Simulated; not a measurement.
**Sn$_{15}$BO$_{32}$: single-point calculation (part 1 of 2)**

The run: single-point calculation of Sn$_{15}$BO$_{32}$ (defect cell, 48 atoms in the cell). Method and program: DFT PBE, scalar-relativistic, plane waves, PAW, spin-polarised.

The structure derives from a Materials Project entry.

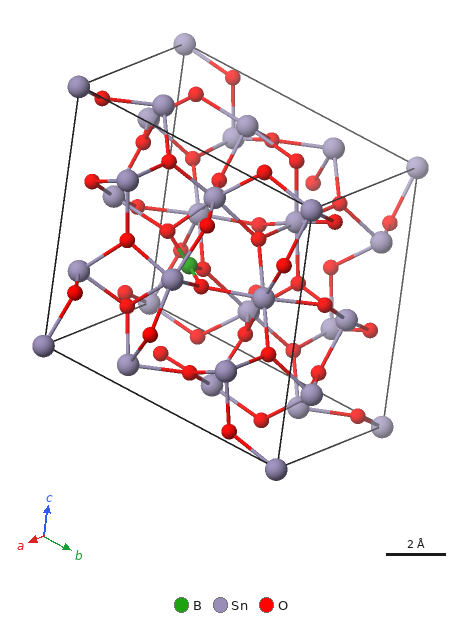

Figure 1. The input geometry (ball-and-stick view of the cell of the calculation, seen slightly off an axis). An atom can appear more than once, as a periodic image.

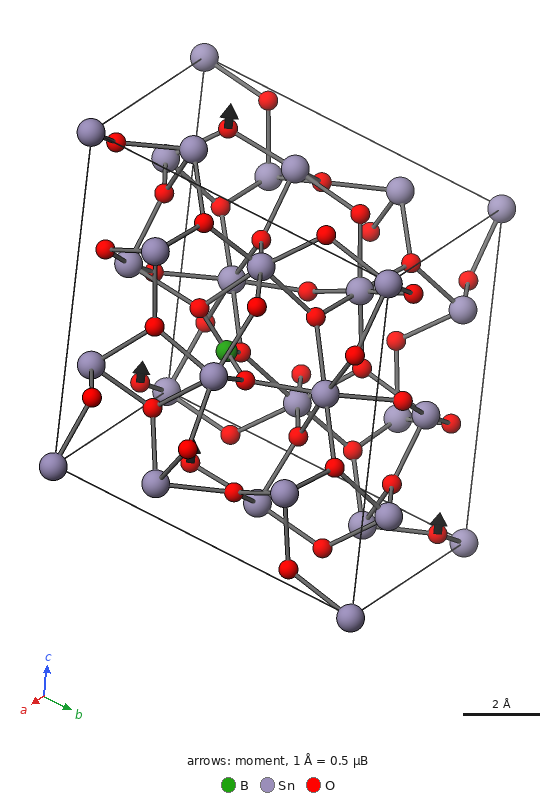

Figure 2. Magnetic moments of the sites as black arrows (ball-and-stick view of the cell of the calculation, seen slightly off an axis); small moments hardly show. The run is collinear, so the axis drawn is arbitrary. Site moments: O41 (0.35 μB); O25 (0.30 μB); O42 (0.05 μB). They are counted near the atoms and needn't add up to the moment of the cell. Atoms are counted from 1 in the order of the input.

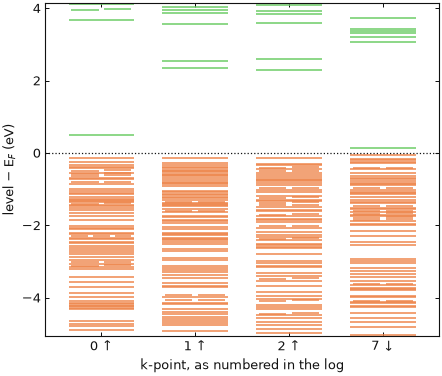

Figure 3. Kohn–Sham levels near the Fermi level (dotted) at the few k-points that the log prints; levels within 0.02 eV of each other stand side by side. Among these points the highest filled and lowest empty levels are 0.20 eV apart; the gap on the full mesh, 0.10 eV, has an edge at a point that isn't printed.

The input that produced these results follows, with the program's output.

Input file
```yaml
crystal:
  lattice:
    - [-5.175256, 5.175256, 5.175256]
    - [5.175256, -5.175256, 5.175256]
    - [5.175256, 5.175256, -5.175256]
  atoms:
    - { symbol: B, position: [0.5501036136, 0.3569381874, 0.4026381416] }
    - { symbol: Sn, position: [-0.0002261928, 0.7421172181, 0.2520931036] }
    - { symbol: Sn, position: [0.0007820958, 0.2446917397, 0.7508137177] }
    - { symbol: Sn, position: [0.494767994, 0.741051882, 0.7442291411] }
    - { symbol: Sn, position: [0.7398096673, 0.2423253669, -0.0036019709] }
    - { symbol: Sn, position: [0.2486640691, 0.750885779, -0.00742976] }
    - { symbol: Sn, position: [0.2497460321, 0.2477383447, 0.4994932341] }
    - { symbol: Sn, position: [0.7428940024, 0.7505541575, 0.4957346021] }
    - { symbol: Sn, position: [0.7490947385, -0.0021269402, 0.2428399412] }
    - { symbol: Sn, position: [0.2535185927, 0.5015457641, 0.2459004105] }
    - { symbol: Sn, position: [0.2435815774, -0.0086536106, 0.7444517299] }
    - { symbol: Sn, position: [0.7607142592, 0.5064001404, 0.7698434942] }
    - { symbol: Sn, position: [-0.0048060836, -0.0045730382, -0.0068479611] }
    - { symbol: Sn, position: [0.4925814623, 0.4902982763, -0.0048781037] }
    - { symbol: Sn, position: [0.4949769664, -0.004826062, 0.48792935] }
    - { symbol: Sn, position: [-0.0359956576, 0.4629810259, 0.4674787715] }
    - { symbol: O, position: [0.0090720803, 0.0982163468, 0.2493067758] }
    - { symbol: O, position: [0.4965504666, 0.5975091467, 0.2439514951] }
    - { symbol: O, position: [0.4956436224, 0.0835447657, 0.7387478476], spin: 0.05 }
    - { symbol: O, position: [-0.0084986865, 0.5841817278, 0.7372504472] }
    - { symbol: O, position: [0.1038921092, 0.2500514238, 0.0035725862], spin: 0.02 }
    - { symbol: O, position: [0.5849242766, 0.7441370828, -0.0039164752], spin: 0.01 }
    - { symbol: O, position: [0.5954560425, 0.2702363866, 0.5020088279] }
    - { symbol: O, position: [0.064145507, 0.7303687316, 0.4936451795] }
    - { symbol: O, position: [0.2325129664, -0.0126490895, 0.069775513], spin: 0.3 }
    - { symbol: O, position: [0.7460898116, 0.4962168964, 0.0873656036], spin: 0.02 }
    - { symbol: O, position: [0.7441755249, -0.0003294586, 0.5885579064] }
    - { symbol: O, position: [0.2417027741, 0.490690268, 0.5727121507] }
    - { symbol: O, position: [0.7101606606, 0.1947879734, 0.1947543247], spin: 0.02 }
    - { symbol: O, position: [0.1646120967, 0.6650255368, 0.1582822882], spin: 0.01 }
    - { symbol: O, position: [0.1586905094, 0.1554802821, 0.6551147778], spin: 0.01 }
    - { symbol: O, position: [0.6692440176, 0.667868918, 0.6720952284] }
    - { symbol: O, position: [0.380860992, 0.3469718349, 0.3562394879] }
    - { symbol: O, position: [0.8390944027, 0.8388612461, 0.3370528253] }
    - { symbol: O, position: [0.8400549388, 0.3353870781, 0.8413342733] }
    - { symbol: O, position: [0.3482724357, 0.8446913248, 0.8416655114], spin: 0.01 }
    - { symbol: O, position: [0.2489361328, -0.0035996766, 0.4078286449], spin: 0.01 }
    - { symbol: O, position: [0.700254904, 0.4768322097, 0.403297507] }
    - { symbol: O, position: [0.7471288877, -0.0037458302, 0.9081321328] }
    - { symbol: O, position: [0.245549421, 0.497154149, 0.9034862381] }
    - { symbol: O, position: [0.4170389341, 0.2370235092, -0.0156342817], spin: 0.35 }
    - { symbol: O, position: [0.9090432327, 0.7515297656, 0.0091789838], spin: 0.05 }
    - { symbol: O, position: [0.9104657602, 0.23937357, 0.5033830708] }
    - { symbol: O, position: [0.4098519603, 0.7469258402, 0.4962769238], spin: 0.01 }
    - { symbol: O, position: [0.0069215024, 0.4212670227, 0.2406592263], spin: 0.02 }
    - { symbol: O, position: [0.5002841516, 0.9135660074, 0.245463007], spin: 0.01 }
    - { symbol: O, position: [0.5005648836, 0.4103952531, 0.7486078988] }
    - { symbol: O, position: [-0.0084102007, 0.9137462696, 0.7405980455] }
magnetization:
  spin_polarized: true
basis:
  ecutwfc: 420
  fft_grid_basis: typed
kpoints:
  mp_grid: { grid: [2, 2, 2] }
hamiltonian:
  xc: pbe
  pseudopotentials: { kind: paw }
scf:
  occupations: { method: gaussian, width: 0.05 }
  n_extra_bands: 18
output:
  forces: true
  stress: false
  eigenvalues: true
  bader: false
  write_density: false
  volumetric_format: npy
  populations: true
  band_densities:
    - { e_range: [-0.25, 0.25] }
    - { e_range: [-1.2, 0.0] }
    - { e_range: [0.0, 1.2] }
    - { e_range: [6.32, 6.5] }
  dos:
    e_range: [-30, 8]
    de: 0.02
    method: { smearing: { sigma: 0.03, scheme: gaussian } }
    projected: { site_lists: { B: [B], O: [O], Sn: [Sn] } }
checkpoint:
  read: start.run
  write: ck
  compress: false
  write_wavefunctions: false
  write_every: 100000
```

Launched with:
```bash
dft run input.yaml --threads 4 --pin off --max-ram 10240MiB --backend cpu --events-out ev --progress --plain --runs-dir out
```

Log
```
Warning: the band count 221 (scf.n_extra_bands) hosts the net moment |M| = 0.9000 μB (N_el = 405) but caps the reachable moment at 2·n_bands − N_el = 37.0000 μB, below the 251 bands that the automatic rule leaves for it — a moment growing past the seed, or the majority channel's smearing tail, pins there with fewer empty majority states than that count leaves; raise or omit scf.n_extra_bands unless the cap is intended
Warning: checkpoint.read: spin seed differs: saved c93e65329f1c…, current 963a07d0baf8…; the loaded state replaces the seed-built initial guess (but the starting_ns of a DFT+U solve that opens without the state's occupation matrices), so the run may converge into the producing seed's basin, or, where the symmetry group that follows from this deck's starting moments and starting_ns does not hold the saved magnetisation, lose that magnetisation at its first build. Where atoms have moved since the state was saved, this difference can also decide whether moments are moved with them. A self-consistent run of this deck without the state starts from its starting moments and, under a DFT+U term, its starting_ns
scf.n_extra_bands = 18 over 203 filled bands (N_el = 405.0): the run solves 221 bands
Engine: dft, x86_64-unknown-linux-gnu
Pseudopotentials: kind: paw
Pseudopotential: B, paw, valence charge 3, recommended cutoff 420 eV (normal), B.paw
Pseudopotential: Sn, paw, valence charge 14, recommended cutoff 420 eV (normal), Sn.paw
Pseudopotential: O, paw, valence charge 6, recommended cutoff 420 eV (normal), O.paw
Functional definition: PBE
  parameter kappa = 0.804
  parameter beta = 0.06672455060314922
  exchange = pbe_x(kappa = kappa, mu = beta*pi^2/3)
  correlation = pbe_c(beta = beta)
Crystal: 48 atoms, lattice volume = 554.441 Å³
Basis set: ecut = 420 eV, 10833 PW (Γ), exchange–correlation on 120×120×120 points (8 copies of the dense FFT grid, shifted against one another)
Bands: 221, of which v1, the nominal top of the filled ones, is band 203 counted from 1 (202 counted from 0)
Symmetry: 1 space group operations
Space group: P1 (ITA 1), of the structure as read, at distance tolerance 8.2e-5 Å
Magnetic group: BNS 1.1 (UNI 1), of the structure as read, at distance tolerance 8.2e-5 Å
k-points: 8
Non-local potential: B, projectors of the file, l = 0: 2, l = 1: 2, l = 2: 1
Non-local potential: Sn, projectors of the file, l = 0: 2, l = 1: 2, l = 2: 2, l = 3: 2
Non-local potential: O, projectors of the file, l = 0: 2, l = 1: 2, l = 2: 1
PAW form: soft (Blöchl's): semilocal exchange-correlation on the pseudo side does not see the compensation charge
PAW one-centre angular grid: B, 110 points (default); XC on 64 Gauss nodes
PAW one-centre angular grid: Sn, 590 points (default); XC on 64 Gauss nodes
PAW one-centre angular grid: O, 110 points (default); XC on 64 Gauss nodes
Initial density: read from a saved state, or passed on in memory by an earlier SCF of this step, an earlier step, the calling program or the single point that the run made first
Stability of the state it starts from, as read at its close in the collinear treatment: not read negative (Ritz values of 1 − χ₀K, real part plus size of imaginary part, from 0.62 to 0.70, by its mixing steps under no symmetry); its run was given moments
Starting moments: Σ|m| = 0.9 μB on 15 of 48 sites; this step starts from the density that it was given
Initial wavefunctions: pseudopotential atomic-orbital guess
Functional: x = pbe(κ = 0.804, μ = 0.2195149727645171), c = pbe(β = 0.06672455060314922)
iter 1 solved again at ethr=1.47e-7 eV; its pass at ethr=3.10e-3 eV (dr2=5.96e-4 eV) is discarded
SCF iter   1: F=—  HF=-108668.248945 eV  |F-HF|=—  |Δ(HF+E_count)|=         —  Δρ=8.13e-7 (↑6.79e-7 ↓8.13e-7)  dr2=8.41e-9  dr2_m=2.41e-10  M=0.999 μB ∫|m|=1.115 μB  β_m=0.30  ethr=1.47e-7  ⟨swp⟩=4.0  Hψ=24702  notcnv=0
eigensolver tolerance schedule: the retry pair's looser diagonalisation over-reported the residual by 70782.70 of it (diagonalisation noise at an unbounded share of the residual, at the tolerance the schedule requests for it); recorded, not acted on — ethr = c·dr2/N_el stays at c = 1.0e-1
preconditioner: auto → Resta (q_TF=auto, 2.589 Å⁻¹)  ε∞=4.9  [insulator: Δε(μ)=0.096 eV  Ē_g=16.099 eV  σ=0.050 eV  W_gap=0.82  n_scr=176 (ndim 8)  ℏωp=31.7 eV  f_vac=0.007  D(μ)=2.62/eV (n_scr^D=12)  ε∞_Penn≈4.9]
spin=Collinear: Resta preconditioning applied to the charge; magnetization (m = ρ↑ − ρ↓) channel mixes plain (no charge-response kernel on spin).
SCF iter   2: F=—  HF=-108668.248025 eV  |F-HF|=—  |Δ(HF+E_count)|=   9.19e-4  Δρ=5.66e-7 (↑3.75e-7 ↓5.66e-7)  dr2=3.75e-9  dr2_m=1.90e-10  M=0.999 μB ∫|m|=1.115 μB  β_m=0.25  ethr=2.08e-12  ⟨swp⟩=9.1  Hψ=17955  notcnv=0
SCF iter   3: F=-108668.248025 eV  HF=-108668.248025 eV  |F-HF|=7.42e-10  |Δ(HF+E_count)|=  4.07e-10  Δρ=3.01e-7 (↑2.40e-7 ↓3.01e-7)  dr2=1.04e-9  dr2_m=6.23e-11  M=0.999 μB ∫|m|=1.115 μB  ethr=1.00e-12  ⟨swp⟩=1.0  Hψ=7181  notcnv=0
SCF 1 converged in 3 iterations: F = -108668.248025 eV  dr2 = 1.04e-9
  greatest PAW one-centre occupation: 0.996 electrons in one spin orbital (limit 2), on the Sn atom at site 9 (counted from 0), in its partial waves of l = 2
NSCF: frozen V_eff on 8 k-points
SCF converged after 3 iterations
Magnetization: 0.9995 μB (202.9997 up, 202.0003 down)
Absolute magnetization: 1.1148 μB (∫|ρ↑−ρ↓|, with the PAW one-centre terms)
Spin contamination: 0.0050 ħ² per cell (⟨S²⟩ above its minimum at these occupations)
Per-site moments (μB) at R_I (Å): [(-5.822728086005936e-5, 0.5755321078530095), (-6.425318109275627e-5, 0.8644659852589686), (-0.00015292855347481666, 0.8537445579870838), (-7.827512258866098e-5, 0.862291176589994), (-0.0005771264471904856, 0.8411578022940791), (-0.0008640217266640401, 0.8540008875236048), (-0.00014140207533607806, 0.85766237487708), (-0.00023439415097142502, 0.8603908626466205), (-0.0002623508768621821, 0.8494688308635068), (-0.00016408158652960522, 0.8507823401647101), (-0.0018217781804026273, 0.8476736684401547), (-0.00015271379729133976, 0.8460290858655108), (-0.0011019585278457746, 0.8417490664306889), (-0.000651509235745253, 0.8647823955499964), (9.050802616617626e-5, 0.8547156409807352), (-0.0002721541954852948, 0.8497055668478772), (0.004685680011890103, 0.85766237487708), (0.00487261432427115, 0.8526054886188088), (0.0459139831843185, 0.873380821072981), (-0.00025530020040374424, 0.8680428309203921), (0.019445228373863647, 0.8629817234142264), (0.010037456488242657, 0.8726937877514966), (0.0009795936865290213, 0.5824028608820655), (0.001144873599940232, 0.8644659852589686), (0.29806290083694287, 0.8417490664306889), (0.023387333011655975, 0.8711435368460096), (0.003849172703702666, 0.8630472203892363), (0.001842151378742548, 0.86152261232949), (0.024819763318748713, 0.8411578022940791), (0.011504192656519053, 0.8738872784178202), (0.0063909333966927434, 0.8627206941740794), (0.002339747418566089, 0.862291176589994), (0.00047884418430680216, 0.5755321078530095), (0.0029784997519497606, 0.8756901868824887), (3.644953595475701e-5, 0.8597627696614851), (0.009318311663709328, 0.8640104300943149), (0.0129724023993935, 0.8598871832141061), (0.0011883226975771598, 0.5822965168787658), (0.0036505693080749026, 0.8662792375821035), (0.001212412123234177, 0.8683542191691617), (0.34634002932216545, 0.8476736684401547), (0.054079518237571435, 0.8460290858655108), (0.003297603439002434, 0.8497055668478772), (0.0066685088067833425, 0.8648897506736707), (0.016219755519032056, 0.8507823401647101), (0.007208406142995421, 0.8547156409807352), (0.004276918423404118, 0.8715496656656457), (0.0035358073877284012, 0.8603908626466205)]
Free energy (F): -108668.248025 eV
Harris-Foulkes:  -108668.248025 eV  (|F-HF|=7.42e-10)
Internal energy: -108668.244745 eV  (E = F + TS)
E sigma→0 (E₀):  -108668.246385 eV
Entropy (-TS):   -0.003281 eV (-0.068 meV/atom)
Fermi energy:    9.741724 eV
--- Per-component energies (eV) ---
  E_band       = -779.731659
  E_kinetic    = 8474.643956
  E_local      = -20493.753976  (includes V_loc(G=0)·N_el)
  E_nonlocal   = 1110.018787
  E_hartree    = 10647.498322
  E_xc         = -8078.687378
  E_vxc        = -4438.239230  (∫ρ·V_xc dr)
  E_paw        = -67345.812374  (= ΣΔE_a)
  E_vpaw       = -6727.473509  (= ΣTr[D̂ρ^β])
  E_aug_tail   = 0.077725  (compensation charges beyond the density's cutoff)
  E_ewald      = -32982.229806
  E_smearing   = -0.003281  (= −TS)
  E_closure    = 0.000000  (closes the sum)
  Σ components = -108668.248025   (vs F -108668.248025, Δ=0.00e0)
--- Forces (eV/Å), atoms counted from 1 ---
  atom   1  B     -0.01622179    -0.00968228    -0.02248006
  atom   2  Sn     0.01250776     0.01520545     0.00687518
  atom   3  Sn     0.01642362     0.00261015    -0.00858717
  atom   4  Sn     0.00656811    -0.00155754    -0.00557433
  atom   5  Sn    -0.00401431     0.01494722    -0.01108523
  atom   6  Sn     0.01579543     0.00861927     0.00378391
  atom   7  Sn    -0.02902901     0.00087246     0.01069476
  atom   8  Sn     0.01059561    -0.01213163     0.01339044
  atom   9  Sn    -0.00205999    -0.01035153     0.01572977
  atom  10  Sn    -0.01232373     0.00532450     0.00118455
  atom  11  Sn    -0.02165934    -0.00990348    -0.00870923
  atom  12  Sn    -0.00427734     0.01750953    -0.01322311
  atom  13  Sn     0.01605988     0.00102194    -0.00021003
  atom  14  Sn     0.00218226    -0.00846926     0.00471246
  atom  15  Sn     0.00469326    -0.01979568     0.00726644
  atom  16  Sn    -0.01232330    -0.00511836    -0.00576458
  atom  17  O      0.00563792    -0.01061230    -0.00501996
  atom  18  O     -0.00058185    -0.00374531     0.01318562
  atom  19  O      0.01624501     0.01740974    -0.00227667
  atom  20  O      0.00465024     0.00214623     0.00403636
  atom  21  O      0.01203162    -0.00337381    -0.00912456
  atom  22  O     -0.00263422     0.00476904     0.01022556
  atom  23  O      0.00842950     0.00988357     0.00498667
  atom  24  O     -0.00614354    -0.00106175    -0.00368260
  atom  25  O     -0.00480294     0.03134448    -0.00444999
  atom  26  O     -0.00847140     0.00756848     0.00435030
  atom  27  O     -0.00520945    -0.00147903    -0.00435117
  atom  28  O      0.01294685    -0.00452499    -0.00331591
  atom  29  O      0.01222607    -0.00093941     0.00810182
  atom  30  O     -0.00675172     0.00695558    -0.01179082
  atom  31  O     -0.00431349     0.01140300    -0.00799849
  atom  32  O      0.00166487     0.00052721     0.01068377
  atom  33  O      0.02046815    -0.01584790    -0.00275151
  atom  34  O     -0.00326730    -0.00234759     0.00286182
  atom  35  O      0.00901120     0.00136528     0.00406336
  atom  36  O     -0.01024974    -0.00778170    -0.00457229
  atom  37  O     -0.00314924    -0.00389154    -0.01390982
  atom  38  O     -0.00485513    -0.01416222     0.01461410
  atom  39  O     -0.00431027    -0.00521274    -0.00182944
  atom  40  O      0.00166536    -0.00106127     0.00330843
  atom  41  O     -0.00614639    -0.01512552    -0.00093812
  atom  42  O      0.00375083    -0.00000892     0.02133236
  atom  43  O     -0.00990427     0.00671713    -0.00783416
  atom  44  O     -0.00531358    -0.00218830    -0.00316676
  atom  45  O     -0.00213614     0.00833781    -0.00483140
  atom  46  O     -0.00498958    -0.01540277     0.01176830
```

Time and hardware: the run behind this (48 atoms in its input, 3 SCF iterations) needed 1.7 min of wall time on 4 threads of Intel Xeon Platinum 8488C (Sapphire Rapids), with a peak memory of 3.7 GiB. The machine was shared, and the program was a development build.
